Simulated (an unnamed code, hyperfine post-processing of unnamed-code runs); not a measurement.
## Hyperfine shifts in Li2VCl4 from spin-polarised DFT

Aim: the shifts that the unpaired electrons of V give to the NMR lines of 7Li and 35Cl in Li2VCl4 at 320 K.

Program: the unnamed code. Level of theory: DFT, PBEsol+U, plane-wave PAW, default files (PAW set soft_2), collinear spin, scalar-relativistic. Results are calculated unless marked as measured.

### Step 1. Starting point

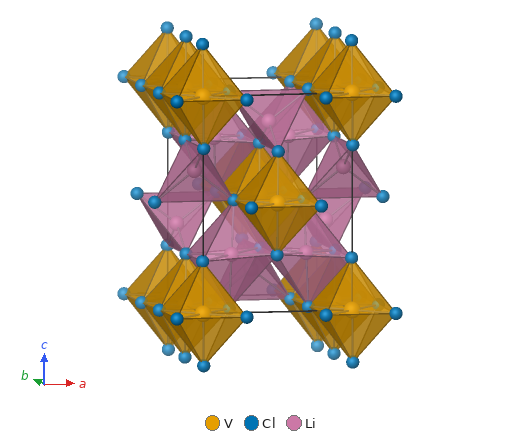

The cell as given, slightly off an axis (vanadium orange, chlorine blue, lithium pink). This picture shows the conventional cell, with its axes. Some periodic images of atoms are drawn too.

The cell is a computed entry of the Materials Project; it need not be the form that is stable at ambient conditions. The atoms were relaxed beforehand at this level of theory at fixed cell, with all moments parallel.

### Step 2. All moments parallel

The hyperfine field is read from the state with all V moments parallel, which stands for the saturated paramagnet. A Hubbard U holds the open shell closer to the ion than the plain functional does, which changes how much spin reaches the ligands.

input.yaml reads:

```yaml
crystal:
  lattice:
    - [-3.6306935013, 3.6872523671, 5.183218879]
    - [3.6306935013, -3.6872523671, 5.183218879]
    - [3.6306935013, 3.6872523671, -5.183218879]
  atoms:
    - { symbol: V, position: [0.5, 0.0, 0.5], spin: 3.0 }
    - { symbol: V, position: [0.0, 0.0, 0.0], spin: 3.0 }
    - { symbol: Cl, position: [0.2485702154, 0.2331020966, 0.4845318812] }
    - { symbol: Cl, position: [0.7773511107, 0.7613809508, 0.0159701599] }
    - { symbol: Cl, position: [0.2485702154, 0.7640383342, 0.0154681188] }
    - { symbol: Cl, position: [0.2454107909, 0.7613809508, 0.4840298401] }
    - { symbol: Cl, position: [0.7545892091, 0.2386190492, 0.5159701599] }
    - { symbol: Cl, position: [0.2226488893, 0.2386190492, 0.9840298401] }
    - { symbol: Cl, position: [0.7514297846, 0.2359616658, 0.9845318812] }
    - { symbol: Cl, position: [0.7514297846, 0.7668979034, 0.5154681188] }
    - { symbol: Li, position: [0.0, 0.5, 0.0] }
    - { symbol: Li, position: [0.0, 0.0, 0.5] }
    - { symbol: Li, position: [0.6096448546, 0.3596448546, 0.25] }
    - { symbol: Li, position: [0.3903551454, 0.6403551454, 0.75] }
magnetization:
  spin_polarized: true
kpoints:
  mp_grid: { grid: [4, 4, 4] }
scf:
  lower_state_search: "off"
  occupations: { method: fermi_dirac, width: 0.02 }
hamiltonian:
  xc: pbesol
  hubbard: [{ species: V, l: d, u_eff: 3.25 }]
output:
  efg:
    contact_densities: true
    quadrupole_moments_barn: { V: -0.052, Cl: -0.08112, Li: -0.0401 }
  forces: false
  write_density: true
  write_potential: true
  elf: true
  volumetric_format: npy
```

Run with:

```sh
> dft run input.yaml --threads 4 --pin off --max-ram 8192MiB --backend cpu --events-out ev --progress --plain --runs-dir out
```

Numbers of over 12 decimals in the logs are rounded to 6 here.

The program printed:

```text
[a pick of lines, long numbers rounded; other set-up, energy and force rows are left out]
Functional definition: PBEsol
Crystal: 14 atoms, lattice volume = 277.557 Å³
Basis set: ecut = 420 eV, 5449 PW (Γ)
Symmetry: 8 space group operations
Magnetic group: BNS 74.554 (UNI 652), of the structure as read, at distance tolerance 6.5e-5 Å
k-points: 18 of 64
Functional: x = pbesol(κ = 0.804, μ = 0.123457), c = pbesol(β = 0.046)
SCF iter   1: F=—  HF=-15104.237386 eV  |F-HF|=—  |Δ(HF+E_count)|=         —  Δρ=1.23e-1 (↑1.23e-1 ↓6.36e-2)  dr2=1.56e2  dr2_m=2.52e0  M=6.228 μB ∫|m|=8.417 μB  β_m=0.30  ethr=3.10e-3  ⟨swp⟩=7.0  Hψ=9235  notcnv=0  defer=42
preconditioner: auto → Kerker (q_TF=auto, 2.278 Å⁻¹)  [metal: Δε(μ)=0.020 eV  Ē_g=9.688 eV  σ=0.020 eV  W_gap=0.24  n_scr=58 (ndim 8)  ℏωp=18.6 eV  f_vac=0.001  D(μ)=7.35/eV (n_scr^D=58)]
SCF iter   2: F=—  HF=-15086.873177 eV  |F-HF|=—  |Δ(HF+E_count)|=    1.74e1  Δρ=2.60e-2 (↑2.60e-2 ↓1.20e-2)  dr2=6.29e0  dr2_m=3.26e-1  M=6.000 μB ∫|m|=7.263 μB  β_m=0.30  ethr=3.10e-3  ⟨swp⟩=3.8  Hψ=5346  notcnv=0  defer=255
preconditioner: auto → Resta (q_TF=auto, 2.278 Å⁻¹)  ε∞=3.9  [insulator: Δε(μ)=0.800 eV  Ē_g=10.973 eV  σ=0.020 eV  W_gap=1.00  n_scr=58 (ndim 8)  ℏωp=18.6 eV  f_vac=0.000  D(μ)=0.00/eV (n_scr^D=0)  ε∞_Penn≈3.9]
SCF iter   3: F=—  HF=-15086.792440 eV  |F-HF|=—  |Δ(HF+E_count)|=   8.07e-2  Δρ=1.98e-2 (↑1.98e-2 ↓8.18e-3)  dr2=2.05e0  dr2_m=2.28e-1  M=6.000 μB ∫|m|=6.918 μB  β_m=0.30  ethr=3.10e-3  ⟨swp⟩=2.7  Hψ=3053  notcnv=0  defer=344
SCF iter   4: F=—  HF=-15087.030281 eV  |F-HF|=—  |Δ(HF+E_count)|=   2.38e-1  Δρ=1.04e-2 (↑1.04e-2 ↓5.77e-3)  dr2=2.01e-1  dr2_m=1.41e-1  M=6.000 μB ∫|m|=6.651 μB  β_m=0.30  ethr=2.18e-3  ⟨swp⟩=3.2  Hψ=4201  notcnv=0  defer=365
SCF iter   5: F=—  HF=-15087.486284 eV  |F-HF|=—  |Δ(HF+E_count)|=   4.56e-1  Δρ=8.09e-3 (↑8.09e-3 ↓4.21e-3)  dr2=1.22e-1  dr2_m=8.31e-2  M=6.000 μB ∫|m|=6.591 μB  β_m=0.65  ethr=2.13e-4  ⟨swp⟩=2.7  Hψ=2727  notcnv=0  defer=377
SCF iter   6: F=—  HF=-15088.027484 eV  |F-HF|=—  |Δ(HF+E_count)|=   5.41e-1  Δρ=1.16e-3 (↑1.16e-3 ↓6.91e-4)  dr2=8.15e-3  dr2_m=6.20e-4  M=6.000 μB ∫|m|=6.429 μB  β_m=0.68  ethr=1.30e-4  ⟨swp⟩=4.3  Hψ=4750  notcnv=0  defer=366
SCF iter   7: F=—  HF=-15088.029782 eV  |F-HF|=—  |Δ(HF+E_count)|=   2.30e-3  Δρ=5.48e-4 (↑5.48e-4 ↓3.00e-4)  dr2=1.96e-3  dr2_m=2.45e-4  M=6.000 μB ∫|m|=6.411 μB  β_m=0.73  ethr=8.67e-6  ⟨swp⟩=2.7  Hψ=4327  notcnv=0  defer=361
SCF iter   8: F=—  HF=-15088.031263 eV  |F-HF|=—  |Δ(HF+E_count)|=   1.48e-3  Δρ=1.88e-4 (↑1.85e-4 ↓1.88e-4)  dr2=4.77e-4  dr2_m=2.92e-5  M=6.000 μB ∫|m|=6.403 μB  β_m=0.86  ethr=2.08e-6  ⟨swp⟩=2.2  Hψ=3179  notcnv=0  defer=361
SCF iter   9: F=—  HF=-15088.031938 eV  |F-HF|=—  |Δ(HF+E_count)|=   6.75e-4  Δρ=6.23e-5 (↑6.23e-5 ↓4.03e-5)  dr2=5.28e-5  dr2_m=1.43e-6  M=6.000 μB ∫|m|=6.395 μB  β_m=0.88  ethr=5.08e-7  ⟨swp⟩=2.0  Hψ=3058  notcnv=0  defer=361
SCF iter  10: F=—  HF=-15088.032013 eV  |F-HF|=—  |Δ(HF+E_count)|=   7.47e-5  Δρ=1.36e-5 (↑1.36e-5 ↓1.11e-5)  dr2=2.65e-6  dr2_m=6.06e-8  M=6.000 μB ∫|m|=6.394 μB  β_m=0.94  ethr=5.62e-8  ⟨swp⟩=2.0  Hψ=3354  notcnv=0  defer=361
iter 11 met the thresholds in force, and the SCF goes on: an eigenvalue changes by 0.51 meV, over its tolerance of 0.50 meV (output.eigenvalues, Limitations)
SCF iter  11: F=-15088.032020 eV  HF=-15088.032020 eV  |F-HF|=1.64e-7  |Δ(HF+E_count)|=   7.08e-6  Δρ=4.35e-6 (↑4.35e-6 ↓1.73e-6)  dr2=9.99e-8  dr2_m=1.33e-8  M=6.000 μB ∫|m|=6.394 μB  β_m=0.97  ethr=1.06e-10  ⟨swp⟩=13.8  Hψ=12813  notcnv=0
iter 12 met the thresholds in force, and the SCF goes on: an eigenvalue changes by 0.10 meV, over its tolerance of 0.06 meV (output.eigenvalues, Limitations)
SCF iter  12: F=-15088.032020 eV  HF=-15088.032020 eV  |F-HF|=1.10e-8  |Δ(HF+E_count)|=   2.30e-7  Δρ=1.61e-6 (↑1.61e-6 ↓5.56e-7)  dr2=7.96e-9  dr2_m=1.47e-9  M=6.000 μB ∫|m|=6.394 μB  β_m=1.00  ethr=1.06e-10  ⟨swp⟩=2.0  Hψ=6876  notcnv=0
SCF iter  13: F=-15088.032020 eV  HF=-15088.032020 eV  |F-HF|=8.85e-9  |Δ(HF+E_count)|=   2.16e-8  Δρ=1.63e-6 (↑1.63e-6 ↓5.15e-7)  dr2=1.31e-8  dr2_m=1.16e-9  M=6.000 μB ∫|m|=6.394 μB  ethr=8.47e-12  ⟨swp⟩=1.0  Hψ=6083  notcnv=0
SCF 1 converged in 13 iterations: F = -15088.032020 eV  dr2 = 1.31e-8
SCF converged after 13 iterations
an eigenvalue changed by more than its tolerance at an iteration that met the thresholds in force, so the SCF went on 2 times, its first undamped step at iteration 12: the last check found none over its tolerance
Magnetization: 6.0000 μB (50.0000 up, 44.0000 down)
Absolute magnetization: 6.3870 μB (∫|ρ↑−ρ↓|, with the PAW one-centre terms)
Per-site moments (μB) at R_I (Å): [(2.482740, 1.021528), (2.482740, 1.021528), (-0.010357, 0.999938), (-0.00408021, 0.960436), (-0.010357, 0.999938), (-0.00408021, 0.960436), (-0.00408021, 0.960436), (-0.00408021, 0.960436), (-0.010357, 0.999938), (-0.010357, 0.999938), (0.00257491, 1.034378), (0.00257491, 1.034378), (0.00357153, 0.960436), (0.00357153, 0.960436)]
Free energy (F): -15088.032020 eV
Fermi energy:    5.395590 eV
--- PAW observables at the nuclei: V_zz in 10²¹ V/m², potentials from the cell's mean, atoms counted from 1 ---
  atom   1  V  V_zz =    -1.582156   η = 0.2976   by run symmetry: allowed   C_q = +1.9893 MHz
            electrostatic potential = -2685.729657 V   contact ρ = 65826.014402 e/Å³   contact ρ_s (e/Å³): all electrons -2.065522, valence +2.322227
  atom   2  V  V_zz =    -1.582156   η = 0.2976   by run symmetry: allowed   C_q = +1.9893 MHz
            electrostatic potential = -2685.729657 V   contact ρ = 65826.014402 e/Å³   contact ρ_s (e/Å³): all electrons -2.065522, valence +2.322227
  atom   3  Cl V_zz =    -5.438976   η = 0.0362   by run symmetry: allowed   C_q = +10.6684 MHz
            electrostatic potential = -1773.114308 V   contact ρ = 24015.974733 e/Å³   contact ρ_s (e/Å³): all electrons -0.187735, valence -0.191460
  atom   4  Cl V_zz =    +5.194038   η = 0.5238   by run symmetry: allowed   C_q = -10.1880 MHz
            electrostatic potential = -1773.591065 V   contact ρ = 24015.698612 e/Å³   contact ρ_s (e/Å³): all electrons -0.093647, valence -0.094529
  atom   5  Cl V_zz =    -5.438976   η = 0.0362   by run symmetry: allowed   C_q = +10.6684 MHz
            electrostatic potential = -1773.114308 V   contact ρ = 24015.974733 e/Å³   contact ρ_s (e/Å³): all electrons -0.187735, valence -0.191460
  atom   6  Cl V_zz =    +5.194038   η = 0.5238   by run symmetry: allowed   C_q = -10.1880 MHz
            electrostatic potential = -1773.591065 V   contact ρ = 24015.698612 e/Å³   contact ρ_s (e/Å³): all electrons -0.093647, valence -0.094529
  atom   7  Cl V_zz =    +5.194038   η = 0.5238   by run symmetry: allowed   C_q = -10.1880 MHz
            electrostatic potential = -1773.591065 V   contact ρ = 24015.698612 e/Å³   contact ρ_s (e/Å³): all electrons -0.093647, valence -0.094529
  atom   8  Cl V_zz =    +5.194038   η = 0.5238   by run symmetry: allowed   C_q = -10.1880 MHz
            electrostatic potential = -1773.591065 V   contact ρ = 24015.698612 e/Å³   contact ρ_s (e/Å³): all electrons -0.093647, valence -0.094529
  atom   9  Cl V_zz =    -5.438976   η = 0.0362   by run symmetry: allowed   C_q = +10.6684 MHz
            electrostatic potential = -1773.114308 V   contact ρ = 24015.974733 e/Å³   contact ρ_s (e/Å³): all electrons -0.187735, valence -0.191460
  atom  10  Cl V_zz =    -5.438976   η = 0.0362   by run symmetry: allowed   C_q = +10.6684 MHz
            electrostatic potential = -1773.114308 V   contact ρ = 24015.974733 e/Å³   contact ρ_s (e/Å³): all electrons -0.187735, valence -0.191460
  atom  11  Li V_zz =    +0.054394   η = 0.1337   by run symmetry: allowed   C_q = -0.0527 MHz
            electrostatic potential = -165.783397 V   contact ρ = 92.841527 e/Å³   contact ρ_s (e/Å³): all electrons +0.017841, valence +0.017503
  atom  12  Li V_zz =    +0.054394   η = 0.1337   by run symmetry: allowed   C_q = -0.0527 MHz
            electrostatic potential = -165.783397 V   contact ρ = 92.841527 e/Å³   contact ρ_s (e/Å³): all electrons +0.017841, valence +0.017503
  atom  13  Li V_zz =    -0.041128   η = 0.6496   by run symmetry: allowed   C_q = +0.0399 MHz
            electrostatic potential = -165.685519 V   contact ρ = 92.916708 e/Å³   contact ρ_s (e/Å³): all electrons +0.015738, valence +0.015539
  atom  14  Li V_zz =    -0.041128   η = 0.6496   by run symmetry: allowed   C_q = +0.0399 MHz
            electrostatic potential = -165.685519 V   contact ρ = 92.916708 e/Å³   contact ρ_s (e/Å³): all electrons +0.015738, valence +0.015539
--- Band table (eV; the first three rows and the last of 36) ---
  k-point 0 ↑: bands = ["-59.6622", "-59.6613", "-40.4586", "-40.4585", "-40.2931", "-40.2920", "-33.6959", "-33.6750", "-33.6660", "-33.6625", "-33.6315", "-33.6294", "-11.4411", "-10.9514", "-10.8801", "-10.7620", "-10.4955", "-10.4872", "-10.4850", "-10.3391", "-1.4711", "-1.3163", "-0.9615", "-0.8273", "-0.7531", "-0.5050", "-0.4585", "0.7665", "0.8008", "0.8173", "0.8196", "0.8720", "0.9478", "0.9708", "1.1829", [...]
  k-point 1 ↑: bands = ["-59.6620", "-59.6614", "-40.4586", "-40.4585", "-40.2929", "-40.2922", "-33.6928", "-33.6781", "-33.6655", "-33.6630", "-33.6312", "-33.6298", "-11.3482", "-10.9898", "-10.8912", "-10.8077", "-10.5037", "-10.5019", "-10.4585", "-10.3720", "-1.2175", "-1.0377", "-0.7307", "-0.6716", "-0.5989", "-0.3495", "-0.3136", "0.4129", "0.5035", "0.5880", "0.7743", "0.8110", "0.8373", "0.9636", "0.9977", [...]
  k-point 2 ↑: bands = ["-59.6617", "-59.6617", "-40.4586", "-40.4586", "-40.2925", "-40.2925", "-33.6855", "-33.6855", "-33.6642", "-33.6642", "-33.6305", "-33.6305", "-11.1372", "-11.1372", "-10.8862", "-10.8862", "-10.5088", "-10.5088", "-10.4203", "-10.4203", "-0.7787", "-0.7787", "-0.3155", "-0.3155", "-0.1880", "-0.1880", "-0.0528", "-0.0528", "0.0614", "0.0614", "0.5197", "0.5197", "0.8211", "0.8211", "0.9953" [...]
  k-point 17 ↓: bands = ["-57.0746", "-57.0735", "-40.4547", "-40.4546", "-40.2905", "-40.2894", "-31.1495", "-31.1246", "-31.0943", "-31.0893", "-31.0601", "-31.0576", "-11.2519", "-10.9614", "-10.8776", "-10.7607", "-10.6553", "-10.5354", "-10.4984", "-10.2760", "-0.6885", "-0.4875", "-0.3369", "0.0063", "0.0949", "0.3305", "0.3650", "0.4051", "0.4958", "0.5509", "0.5642", "0.6550", "0.8107", "0.9223", "0.9767", "1 [...]
Occupation matrices written to <dir>
```

Run time: 24 s. Hardware: 4 threads of Arm Neoverse V1, shared host; peak memory 1.2 GiB.

The cell holds 6.00 μB on 2 V, so S = 1.50. The contact field is B = (2μ₀/3) μB ρ_s, 7.769 T for 1 e/Å³, and A_iso = γB/(2πS) sums over all ions. The valence part leaves out the polarisation of the shells that the files keep in the core (H has none; for Li and Na most or all inner electrons count as valence):

```tsv
site	atom	atoms in cell	links to V	field (T)	valence part (T)	A_iso (MHz)
Li(1)	11	2	4 V through links of 92 to 95° (8)	0.139	0.136	1.53
Li(2)	13	2	6 V through links of 120 to 122° (6)	0.122	0.121	1.35
Cl(1)	3	4	bonded to 2 V at 2.51 Å	-1.46	-1.49	-4.06
Cl(2)	4	4	bonded to 1 V at 2.48 Å	-0.728	-0.734	-2.03
```

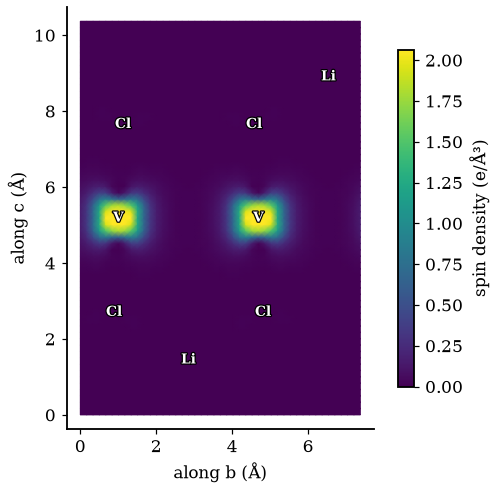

Spin density in the bc plane of the conventional cell at fractional x = 0.000, with atoms of V and Cl and Li within 0.2 Å of it. The map starts off the cell's origin, so that atoms lie inside it.

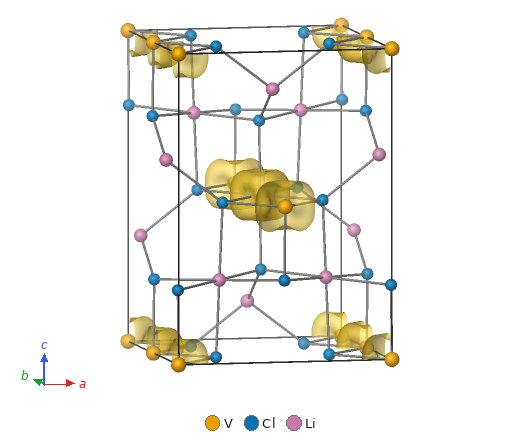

Surface of spin density = 0.16 e/Å³, which holds about 70 % of the integral of its size.

### Step 3. One ion reversed at a time

Above the ordering point the moments are not free: their couplings set the Weiss constant, which scales every shift. Reversing one ion measures these couplings, and shows at once how much of each shift that ion sends.

input.yaml: that of step 2 with these lines changed.

```diff
@@ -6,4 +6,4 @@
   atoms:
-    - { symbol: V, position: [0.5, 0.0, 0.5], spin: 3.0 }
-    - { symbol: V, position: [0.0, 0.0, 0.0], spin: 3.0 }
+    - { symbol: V, position: [0.5, 0.0, 0.5], spin: -2.5 }
+    - { symbol: V, position: [0.0, 0.0, 0.0], spin: 2.5 }
     - { symbol: Cl, position: [0.2485702154, 0.2331020966, 0.4845318812] }
@@ -35,5 +35 @@
   forces: false
-  write_density: true
-  write_potential: true
-  elf: true
-  volumetric_format: npy
```

The program printed:

```text
[a pick of lines, long numbers rounded; other set-up, energy and force rows are left out]
[...]
atom   1  V  V_zz =    -1.616656   η = 0.0156   by run symmetry: allowed   C_q = +2.0327 MHz
[...]
atom   2  V  V_zz =    -1.616644   η = 0.0156   by run symmetry: allowed   C_q = +2.0327 MHz
[...]
atom   3  Cl V_zz =    -5.410832   η = 0.0576   by run symmetry: allowed   C_q = +10.6132 MHz
[...]
atom   4  Cl V_zz =    +5.212809   η = 0.5285   by run symmetry: allowed   C_q = -10.2248 MHz
[...]
atom   5  Cl V_zz =    -5.410832   η = 0.0576   by run symmetry: allowed   C_q = +10.6132 MHz
[...]
atom   6  Cl V_zz =    +5.212889   η = 0.5285   by run symmetry: allowed   C_q = -10.2249 MHz
[...]
atom   7  Cl V_zz =    +5.212889   η = 0.5285   by run symmetry: allowed   C_q = -10.2249 MHz
[...]
atom   8  Cl V_zz =    +5.212809   η = 0.5285   by run symmetry: allowed   C_q = -10.2248 MHz
[...]
atom   9  Cl V_zz =    -5.410832   η = 0.0576   by run symmetry: allowed   C_q = +10.6132 MHz
[...]
atom  10  Cl V_zz =    -5.410832   η = 0.0576   by run symmetry: allowed   C_q = +10.6132 MHz
[...]
atom  11  Li V_zz =    +0.054236   η = 0.1381   by run symmetry: allowed   C_q = -0.0526 MHz
[...]
atom  12  Li V_zz =    +0.054236   η = 0.1381   by run symmetry: allowed   C_q = -0.0526 MHz
[...]
atom  13  Li V_zz =    -0.040585   η = 0.6701   by run symmetry: allowed   C_q = +0.0394 MHz
[...]
atom  14  Li V_zz =    -0.040585   η = 0.6701   by run symmetry: allowed   C_q = +0.0394 MHz
[...]
Occupation matrices written to <dir>
```

It took 25 s on 4 threads; peak memory 1.4 GiB; 99 s of CPU time.

The parallel state has -15088.0320 eV at zero smearing. Each flip reverses one ion with all its periodic images. It gives an energy and, by half the change of the contact field, the share of that set of ions in each shift at 320 K (ppm; atoms of one site can get unlike shares):

```tsv
atom reversed	energy (eV)	change (meV)	Li(1)	Li(2)	Cl(1)	Cl(2)
V1	-15088.0444	-12.3	242	214	-2550	-2760 / 218
```

In mean-field theory Θ = ΔE (S + 1) / (6 S k_B): Θ = -40 K. Couplings between an ion and its own images are missing, but in this cell they lie beyond the nearest magnetic neighbours. Θ = 0 is used for the shifts.

### Step 4. The ladder of functionals

Spin transfer to the ligands hangs on how far the functional delocalises the open shell, so other levels show how much the fields depend on it.

Contact fields (T) with all moments parallel; times on 4 threads of Arm Neoverse V1, shared host. Each level takes the cutoff that its files ask for.

```tsv
level	moment (μB)	time	Li(1)	Li(2)	Cl(1)	Cl(2)
PBEsol +U V 3.25 eV	6.00	24 s	0.139	0.122	-1.46	-0.728
r2SCAN	6.00	39 s	0.143	0.161	-0.451	-0.167
r2SCAN +U V 2.5 eV	6.00	40 s	0.120	0.130	-0.528	-0.228
```

### Step 5. From fields to shifts

The shift is δ = B · g μB (S + 1) / (3 k_B (T − Θ)) with g = 2; at 320 K and Θ = 0 K one tesla gives 3499 ppm. The anisotropy is a sum over point dipoles on the V ions, scaled alike; on atoms bound to V, spin in their own p shell adds an anisotropy that this leaves out.

```tsv
site	nucleus	δ_iso (ppm)	with the calculated Θ	reduced anisotropy (ppm)	asymmetry
Li(1)	7Li	485	431	817	0.64
Li(2)	7Li	428	380	-231	0.51
Cl(1)	35Cl	-5100	-4540	-1170	0.25
Cl(2)	35Cl	-2550	-2260	1220	0.04
```

The reduced anisotropy is δ_zz − δ_iso, with zz the principal value farthest from δ_iso. The Weiss constant adds its own doubt: exchange couplings from semilocal functionals with a U can miss even their sign, and a Θ lower by 100 K would lower every shift by 24 %.

7Li MAS at 2.35 T (38.9 MHz), 30 kHz, 320 K; contact and dipolar shift alone, no orbital or quadrupolar part; lines under 1.5 % of the strongest are left out. NMR lines, with heights relative to the strongest:

```tsv
position (ppm)	label	intensity
-286.5	Li(1) -1	8.2
427.8	Li(2) centre	100
484.9	Li(1) centre	84
1256.4	Li(1) +1	7.0
```

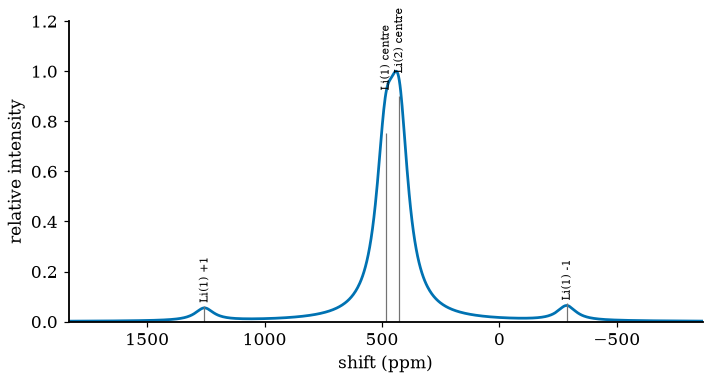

The NMR spectrum, broadened with Lorentzians of width 96 ppm; bars mark the lines.

### Step 6. Outcome

```yaml
spin_of_v: 1.50
weiss_constant_mean_field_rough_not_used: -40 K
7li_contact_shift_at_320_k_theta_0_k: 485, 428 ppm
35cl_contact_shift_at_320_k_theta_0_k: -5100, -2550 ppm
```

At 320 K the V moments shift 7Li on Li(1) by 485 ppm, 7Li on Li(2) by 428 ppm, 35Cl on Cl(1) by -5100 ppm and 35Cl on Cl(2) by -2550 ppm, scaled with a pure Curie law. No measured Weiss constant is at hand, and the one from single flips is too rough to scale with, so the shifts are given for a pure Curie law; each 30 K of Θ would move them by about 9 %. The calculated Θ of -40 K would multiply them by 0.89. Over the levels shown that keep the moment, the field at Li(1) runs from 0.120 T (r2SCAN +U V 2.5 eV) to 0.143 T (r2SCAN). 2 further runs of this session (trial settings, or flips that did not finish) are not shown. All this holds only well above the ordering temperature and the strongest exchange, neither of which is computed. The orbital (chemical) shift and the pseudocontact shift from g anisotropy are not included. For anions bound to the magnetic ion the point-dipole anisotropy lacks the spin in their own p orbitals, and their lines are broad and relax fast. The dipole sum is for a spherical crystallite; bulk susceptibility, which broadens real lines, and quadrupolar couplings are left out.

[Logs are printed without paths, hosts, clocks, repeated set-up lines and the standing remarks that a program may print on its own settings, such as how far it seeks lower states.]

[Hosts, paths, dates, database ids (printed as entryN), source tags and the programs' standing remarks are cut or masked in the printed files.]
